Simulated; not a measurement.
**Single-point calculation, with input and output: Li2EuGeS4**

System: Li2EuGeS4 (I-42m, 8 atoms in the cell).
Method: DFT PBEsol+U, scalar-relativistic, plane waves, PAW, Ueff = 7 eV on Eu f, spin-polarised.

The structure derives from an entry of the Crystallography Open Database. It belongs to a series of runs on one base structure; here: band edges sought over the zone. Figures and captions count atoms from 1; the log counts them from 0 in places.

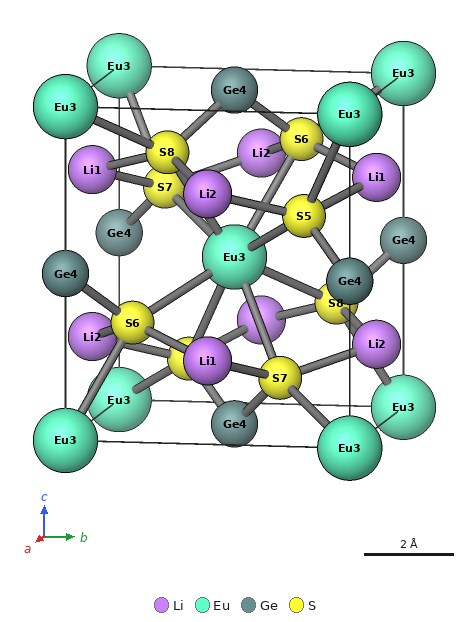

Fig. 1: The structure (ball-and-stick view of the cell 2 times as large as that of the calculation, set on its symmetry axes, seen slightly off an axis; atoms are numbered from 1 in the order of the input). An atom can appear more than once, as a periodic image. Near neighbours in the periodic cell (some may lie outside the picture): Li has 4 S at 2.43 Å; Eu has 8 S at 3.05 to 3.12 Å; Ge has 4 S at 2.22 Å; S has 2 Eu at 3.05 to 3.12 Å, 1 Ge at 2.22 Å and 2 Li at 2.43 Å.

## Input file
```yaml
crystal:
  lattice:
    - [-3.2530387619, 3.2530387619, 3.7931532656]
    - [3.2530387619, -3.2530387619, 3.7931532656]
    - [3.2530387619, 3.2530387619, -3.7931532656]
  atoms:
    - { symbol: Li, position: [0.75, 0.25, 0.5] }
    - { symbol: Li, position: [0.25, 0.75, 0.5] }
    - { symbol: Eu, position: [0.0, 0.0, 0.0], spin: 7.57 }
    - { symbol: Ge, position: [0.5, 0.5, 0.0] }
    - { symbol: S, position: [0.4684127154, 0.4684127154, 0.6033920341] }
    - { symbol: S, position: [0.5315872846, 0.1349793187, 0.0] }
    - { symbol: S, position: [0.8650206813, 0.8650206813, 0.3966079659] }
    - { symbol: S, position: [0.1349793187, 0.5315872846, 0.0] }
basis:
  ecutwfc: 420
  xc_grid: 2
kpoints:
  mp_grid: { grid: [6, 6, 6] }
  band_path: { path: [VBM, CBM], npoints: 2 }
hamiltonian:
  xc: pbesol
  hubbard: { sites: [{ species: Eu, l: f, u_eff: 7.0 }] }
scf:
  occupations: { method: gaussian, width: 0.02 }
  lower_state_search: "off"
output:
  forces: true
  stress: true
  eigenvalues: true
  populations: true
  hubbard: { sites: [{ species: Eu, l: f }] }
magnetization:
  spin_polarized: true
checkpoint:
  read: start.run
  write: ck
  compress: false
  write_wavefunctions: false
  write_every: 100000
```

Run on 8 threads of Arm Neoverse V1, 24 GiB of memory available, shared host.

Launched with:
```bash
dft run input.yaml --threads 8 --pin off --max-ram 14336MiB --backend cpu --events-out ev --progress --plain --runs-dir out
```

## Log
```
Warning: checkpoint.read: spin seed differs: saved de71a2aeb8ca…, current 9744d4f85672…; the loaded state replaces the seed-built initial guess (but the starting_ns of a DFT+U solve that opens without the state's occupation matrices), so the run may converge into the producing seed's basin, or, where the symmetry group that follows from this deck's starting moments and starting_ns does not hold the saved magnetisation, lose that magnetisation at its first build. Where atoms have moved since the state was saved, this difference can also decide whether moments are moved with them. A self-consistent run of this deck without the state starts from its starting moments and, under a DFT+U term, its starting_ns
Li: projections on atomic orbitals take those of the free atom 1s2 2s1, of charge +0.00 (hamiltonian.pseudopotentials.projection_atoms); the dataset's partial waves leave at most 8.9e-11 of an orbital's norm unspanned inside its sphere
Eu: projections on atomic orbitals take those of the free atom [Kr 4d10] 4f7 5s2 5p6 5d0 6s2, of charge +0.00 (hamiltonian.pseudopotentials.projection_atoms); the dataset's partial waves leave at most 1.0e-3 of an orbital's norm unspanned inside its sphere
Ge: projections on atomic orbitals take those of the free atom [Ar] 3d10 4s2 4p2, of charge +0.00 (hamiltonian.pseudopotentials.projection_atoms); the dataset's partial waves leave at most 1.2e-6 of an orbital's norm unspanned inside its sphere
S: projections on atomic orbitals take those of the free atom [Ne] 3s2 3p4, of charge +0.00 (hamiltonian.pseudopotentials.projection_atoms); the dataset's partial waves leave at most 1.6e-7 of an orbital's norm unspanned inside its sphere
Engine: dft, aarch64-unknown-linux-gnu
Pseudopotentials: kind: paw
Pseudopotential: Li, paw, valence charge 3, recommended cutoff 420 eV (normal), Li.paw
Pseudopotential: Eu, paw, valence charge 17, recommended cutoff 420 eV (normal), Eu.paw
Pseudopotential: Ge, paw, valence charge 14, recommended cutoff 420 eV (normal), Ge.paw
Pseudopotential: S, paw, valence charge 6, recommended cutoff 420 eV (normal), S.paw
Functional definition: PBEsol
  exchange = pbesol_x
  correlation = pbesol_c
Crystal: 8 atoms, lattice volume = 160.561 Å³
Basis set: ecut = 420 eV, 3141 PW (Γ), exchange–correlation on 80×80×80 points (8 copies of the dense FFT grid, shifted against one another)
Bands: 43, of which v1, the nominal top of the filled ones, is band 31 counted from 1 (30 counted from 0)
Symmetry: 8 space group operations
Space group: I-42m (ITA 121), of the structure as read, at distance tolerance 5.4e-5 Å
Magnetic group: BNS 121.327 (UNI 987), of the structure as read, at distance tolerance 5.4e-5 Å
k-points: 30 of 216 (time reversal used)
Non-local potential: Li, projectors of the file, l = 0: 3, l = 1: 2, l = 2: 1
Non-local potential: Eu, projectors of the file, l = 0: 3, l = 1: 2, l = 2: 2, l = 3: 3
Non-local potential: Ge, projectors of the file, l = 0: 2, l = 1: 2, l = 2: 3, l = 3: 1
Non-local potential: S, projectors of the file, l = 0: 2, l = 1: 2, l = 2: 2
PAW form: soft (Blöchl's): semilocal exchange-correlation on the pseudo side does not see the compensation charge
PAW frozen core: Eu, regenerated for the run's functional, and the local potential with it (the file was generated under x = pbe(κ = 0.804, μ = 0.2195149727645171), c = pbe(β = 0.06672455060314922))
PAW frozen core: Ge, regenerated for the run's functional, and the local potential with it (the file was generated under x = pbe(κ = 0.804, μ = 0.2195149727645171), c = pbe(β = 0.06672455060314922))
PAW frozen core: S, regenerated for the run's functional, and the local potential with it (the file was generated under x = pbe(κ = 0.804, μ = 0.2195149727645171), c = pbe(β = 0.06672455060314922))
PAW one-centre angular grid: Li, 110 points (default); XC on 64 Gauss nodes
PAW one-centre angular grid: Eu, 590 points (default); XC on 64 Gauss nodes
PAW one-centre angular grid: Ge, 590 points (default); XC on 64 Gauss nodes
PAW one-centre angular grid: S, 110 points (default); XC on 64 Gauss nodes
Initial density: read from a saved state, or passed on in memory by an earlier SCF of this step, an earlier step, the calling program or the single point that the run made first
Stability of the state it starts from, as read at its close in the collinear treatment: not read negative (Ritz values of 1 − χ₀K, real part plus size of imaginary part, from 0.98 to 1.0, by its mixing steps under the symmetry group of the SCF that read it); its run was given moments
Starting moments: Σ|m| = 7.57 μB on 1 of 8 sites; this step starts from the density that it was given
Initial wavefunctions: pseudopotential atomic-orbital guess
Functional: x = pbesol(κ = 0.804, μ = 0.12345679012345678), c = pbesol(β = 0.046)
iter 1 solved again at ethr=9.11e-8 eV; its pass at ethr=3.10e-3 eV (dr2=5.56e-5 eV) is discarded
SCF iter   1: F=—  HF=-16873.387332 eV  |F-HF|=—  |Δ(HF+E_count)|=         —  Δρ=4.68e-7 (↑1.07e-7 ↓4.68e-7)  dr2=3.77e-10  dr2_m=8.11e-11  M=7.000 μB ∫|m|=7.137 μB  β_m=0.30  ethr=9.11e-8  ⟨swp⟩=4.9  Hψ=21697  notcnv=0
eigensolver tolerance schedule: the retry pair's looser diagonalisation over-reported the residual by 147294.40 of it (diagonalisation noise at an unbounded share of the residual, at the tolerance the schedule requests for it); recorded, not acted on — ethr = c·dr2/N_el stays at c = 1.0e-1
preconditioner: auto → Resta (q_TF=auto, 2.322 Å⁻¹)  ε∞=3.9  [insulator: Δε(μ)=1.835 eV  Ē_g=11.605 eV  σ=0.020 eV  W_gap=1.00  n_scr=42 (ndim 8)  ℏωp=19.7 eV  f_vac=0.013  D(μ)=0.00/eV (n_scr^D=0)  ε∞_Penn≈3.9]
spin=Collinear: Resta preconditioning applied to the charge; magnetization (m = ρ↑ − ρ↓) channel mixes plain (no charge-response kernel on spin).
SCF iter   2: F=-16873.387333 eV  HF=-16873.387333 eV  |F-HF|=3.64e-11  |Δ(HF+E_count)|=   1.19e-6  Δρ=1.37e-7 (↑8.64e-8 ↓1.37e-7)  dr2=5.28e-11  dr2_m=7.86e-12  M=7.000 μB ∫|m|=7.137 μB  ethr=1.00e-12  ⟨swp⟩=8.3  Hψ=11089  notcnv=0
SCF 1 converged in 2 iterations: F = -16873.387333 eV  dr2 = 5.28e-11
  greatest PAW one-centre occupation: 1.000 electrons in one spin orbital (limit 2), on the Eu atom at site 2 (counted from 0), in its partial waves of l = 0
NSCF: frozen V_eff on 30 k-points
NSCF: frozen V_eff on 19 k-points
NSCF: frozen V_eff on 3 k-points
NSCF: frozen V_eff on 3 k-points
NSCF: frozen V_eff on 3 k-points
NSCF: frozen V_eff on 3 k-points
NSCF: frozen V_eff on 3 k-points
SCF converged after 2 iterations
Magnetization: 7.0000 μB (34.0000 up, 27.0000 down)
Absolute magnetization: 7.1365 μB (∫|ρ↑−ρ↓|, with the PAW one-centre terms)
Spin contamination: 0.0080 ħ² per cell (⟨S²⟩ above its minimum at these occupations)
Per-site moments (μB) at R_I (Å): [(0.00048020376615284766, 1.0033645727603846), (0.0004802037661528469, 1.0033645727603846), (6.886257678731217, 1.2583108430746845), (0.001941045237147899, 0.915783667377546), (-0.012823456064584543, 0.915783667377546), (-0.012823456064584106, 0.915783667377546), (-0.012823456064584737, 0.915783667377546), (-0.012823456064584597, 0.915783667377546)]
Free energy (F): -16873.387333 eV
Harris-Foulkes:  -16873.387333 eV  (|F-HF|=3.64e-11)
Internal energy: -16873.387333 eV  (E = F + TS)
E sigma→0 (E₀):  -16873.387333 eV
Fermi energy:    6.772956 eV
--- Per-component energies (eV) ---
  E_band       = -399.372103
  E_kinetic    = 934.777274
  E_local      = -5815.721753  (includes V_loc(G=0)·N_el)
  E_nonlocal   = 955.781620
  E_hartree    = 2393.374189
  E_xc         = -657.492082
  E_vxc        = -645.405166  (∫ρ·V_xc dr)
  E_hubbard    = 0.105335  (on-site DFT+U / exact-exchange correction)
  E_vhub       = -24.274060  (the Hubbard potential's part of the band-sum identity)
  E_paw        = -10649.755139  (= ΣΔE_a)
  E_vpaw       = -591.278780  (= ΣTr[D̂ρ^β])
  E_aug_tail   = 0.000332  (compensation charges beyond the density's cutoff)
  E_ewald      = -4036.209674
  E_core_change = 1.752565  (= ΣΔE_core)
  E_smearing   = -0.000000  (= −TS)
  E_closure    = -0.000000  (closes the sum)
  Σ components = -16873.387333   (vs F -16873.387333, Δ=0.00e0)
--- Forces (eV/Å), atoms counted from 1 ---
  atom   1  Li    -0.00000000     0.00000000     0.00000000
  atom   2  Li    -0.00000000     0.00000000     0.00000000
  atom   3  Eu    -0.00000000     0.00000000     0.00000000
  atom   4  Ge    -0.00000000    -0.00000000     0.00000000
  atom   5  S      0.00084879     0.00084879     0.00044213
  atom   6  S      0.00084879    -0.00084879    -0.00044213
  atom   7  S     -0.00084879    -0.00084879     0.00044213
  atom   8  S     -0.00084879     0.00084879    -0.00044213
  max |Σ_I F_I| component: 1.95e-17 eV/Å
--- Stress (GPa, compression-positive) ---
       -0.001974       0.000000       0.000000
        0.000000      -0.001974      -0.000000
        0.000000      -0.000000      -0.024347
  P = ⅓ Tr σ = -0.0094 GPa (-0.094 kbar)
--- Band table (eV; the first three rows and the last of 60) ---
  k-point 0 ↑: bands = ["-38.0901", "-38.0898", "-33.1028", "-18.5309", "-18.5309", "-18.5215", "-18.4840", "-18.4691", "-12.0156", "-12.0091", "-12.0091", "-7.5862", "-5.5673", "-5.5673", "-5.3122", "-1.0445", "1.5144", "1.5144", "1.6096", "3.5493", "3.9757", "3.9757", "4.1829", "4.4748", "4.6818", "4.6818", "4.8120", "4.9125", "4.9125", "5.0342", "5.1084", "5.4357", "5.5312", "5.5312", "8.8735", "9.1283", "10.6139", "10.6717", "11.1529", "11.2761", "11.2761", "11.4271", "12.2264"]
  k-point 1 ↑: bands = ["-38.0901", "-38.0897", "-33.1028", "-18.5309", "-18.5308", "-18.5215", "-18.4840", "-18.4691", "-12.0217", "-12.0134", "-12.0091", "-7.5094", "-5.6275", "-5.5664", "-5.3699", "-1.0694", "1.4843", "1.6943", "1.9109", "3.6846", "3.8194", "3.8410", "4.2310", "4.5033", "4.5195", "4.8102", "4.8559", "4.8781", "4.9653", "5.0427", "5.1118", "5.2680", "5.3498", "5.4009", "9.1088", "9.1355", "9.8752", "10.6839", "10.8978", "11.2703", "11.4418", "11.6801", "12.2680"]
  k-point 2 ↑: bands = ["-38.0900", "-38.0896", "-33.1028", "-18.5309", "-18.5307", "-18.5215", "-18.4840", "-18.4691", "-12.0314", "-12.0241", "-12.0091", "-7.3506", "-5.7153", "-5.5648", "-5.5137", "-1.0804", "1.4291", "1.9228", "2.7331", "3.5837", "3.7406", "3.9624", "4.0538", "4.3005", "4.4417", "4.6711", "4.8852", "4.8932", "4.9819", "4.9881", "5.0365", "5.1226", "5.3237", "5.3274", "8.8920", "9.3578", "9.9284", "10.2312", "10.5956", "11.1266", "11.1538", "11.7551", "12.0231"]
  k-point 29 ↓: bands = ["-38.0896", "-38.0892", "-29.9847", "-18.5300", "-18.5300", "-18.5202", "-18.4836", "-18.4679", "-9.8154", "-9.7714", "-9.7714", "-6.9705", "-5.7462", "-5.6431", "-5.6431", "-0.9810", "2.4908", "2.5946", "3.1218", "3.1889", "3.1889", "3.3765", "3.3765", "3.7842", "5.3369", "5.3369", "5.8451", "7.7844", "10.0365", "10.0365", "10.3087", "11.2567", "11.7044", "12.1383", "12.1383", "12.6383", "13.2287", "13.3621", "13.3621", "14.1985", "14.1985", "14.2226", "14.2329"]
Occupation matrices written to [file]
--- Löwdin populations: 8 sites ---
  site symbol       q [e]    m [muB]
     0     Li      2.3382     0.0016
     1     Li      2.3382     0.0016
     2     Eu     16.7717     7.0594
     3     Ge     13.4274     0.0042
     4      S      6.4558    -0.0186
     5      S      6.4558    -0.0186
     6      S      6.4558    -0.0186
     7      S      6.4558    -0.0186
  spilling = 0.004937 (of n_electrons = 61.000000)
--- Occupation matrices: 1 shell (run DFT+U table (all-electron-ortho-atomic); ε = 1.68e-5) ---
  Eu2 f_4F: site group D2d (-42m)
  Eu2 f_4F up     Tr n = 6.9827  λ = 0.996 0.997 0.997 0.998 0.998 0.998 0.999  [xyz 1.00 A1(1.00) | 2× xz2 0.50 E(1.00) | z3 1.00 B2(1.00) | 2× x(x2-3y2) 0.50 E(1.00) | z(x2-y2) 1.00 A2(1.00)]
  Eu2 f_4F dn     Tr n = 0.0129  λ = 0.001 0.001 0.001 0.001 0.002 0.002 0.003  [z(x2-y2) 1.00 A2(1.00) | 2× x(x2-3y2) 0.45 E(1.00) | z3 1.00 B2(1.00) | 2× xz2 0.45 E(1.00) | xyz 1.00 A1(1.00)]
  Tr n, λ and their labels are of the run-group-symmetrised matrices; stabiliser: 8 of 16 elements of G0×{1,Θ} (closed), max defect 2.7e-15 at τ = 3.6e-6
```

## File populations.tsv
```
# site	symbol	l	j	q_up	q_dn
# orbitals = lowdin
# n_electrons = 61.000000
# spilling = 0.004937
# projection_atom_Li: 1s2 2s1
# projection_atom_Eu: [Kr 4d10] 4f7 5s2 5p6 5d0 6s2
# projection_atom_Ge: [Ar] 3d10 4s2 4p2
# projection_atom_S: [Ne] 3s2 3p4
0	Li	0_1S	-	0.988503	0.988347
0	Li	0_2S	-	0.181375	0.179945
1	Li	0_1S	-	0.988503	0.988347
1	Li	0_2S	-	0.181375	0.179945
2	Eu	0_5S	-	0.984426	0.987204
2	Eu	0_6S	-	0.214116	0.196948
2	Eu	1_5P	-	2.993890	2.989538
2	Eu	2_5D	-	0.738800	0.665315
2	Eu	3_4F	-	6.984331	0.017126
3	Ge	0_4S	-	0.606845	0.603458
3	Ge	1_4P	-	1.110358	1.109512
3	Ge	2_3D	-	4.998622	4.998632
4	S	0_3S	-	0.840060	0.841259
4	S	1_3P	-	2.378549	2.395973
5	S	0_3S	-	0.840060	0.841259
5	S	1_3P	-	2.378549	2.395973
6	S	0_3S	-	0.840060	0.841259
6	S	1_3P	-	2.378549	2.395973
7	S	0_3S	-	0.840060	0.841259
7	S	1_3P	-	2.378549	2.395973
```

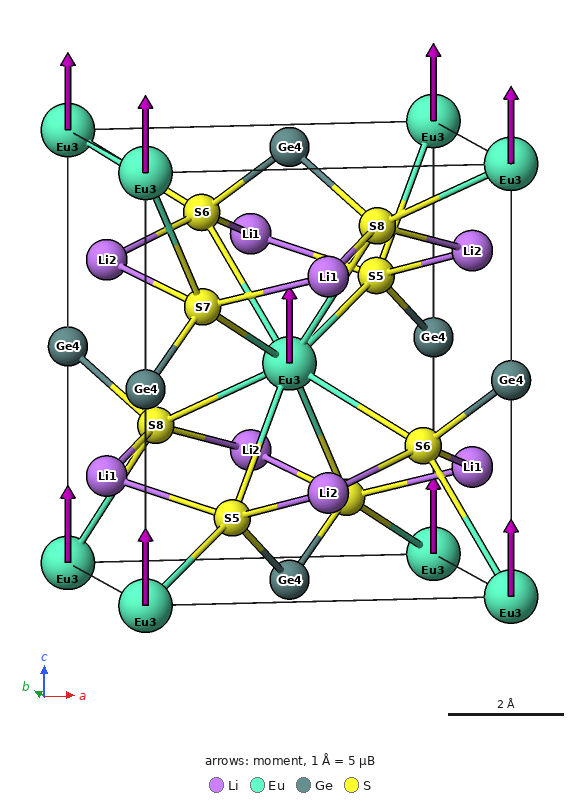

Fig. 2: Magnetic moments of the sites as pink arrows (ball-and-stick view of the cell 2 times as large as that of the calculation, set on its symmetry axes, seen slightly off an axis; atoms are numbered from 1 in the order of the input); small moments hardly show. The run is collinear, so the axis drawn is arbitrary. Site moments: Eu3 (6.89 μB). They are counted near the atoms and needn't add up to the moment of the cell.

## Key numbers

| quantity | value |
| --- | --- |
| outcome | converged |
| space group (tolerance 0.01 Å) | I-42m (121) |
| electrons treated | 61 |
| free energy | −16873.3873 eV |
| Fermi energy | 6.773 eV |
| gap on the k-point mesh | 1.83 eV |
| gap on the band path | 1.83 eV |
| net moment of the cell | 7.00 μB |
| integrated absolute moment | 7.14 μB |
| pressure | −0.01 GPa |
| largest force (length of the vector) | 0.001 eV/Å |
| wall time | 13 s (CPU time 97 s) |
| peak memory | 1.1 GiB |

## Remarks

The electronic state found may not be the lowest one. Warnings of the run: the state was not tested for a lower one. DFT+U on an f shell has many self-consistent states, and spin–orbit coupling is left out here.
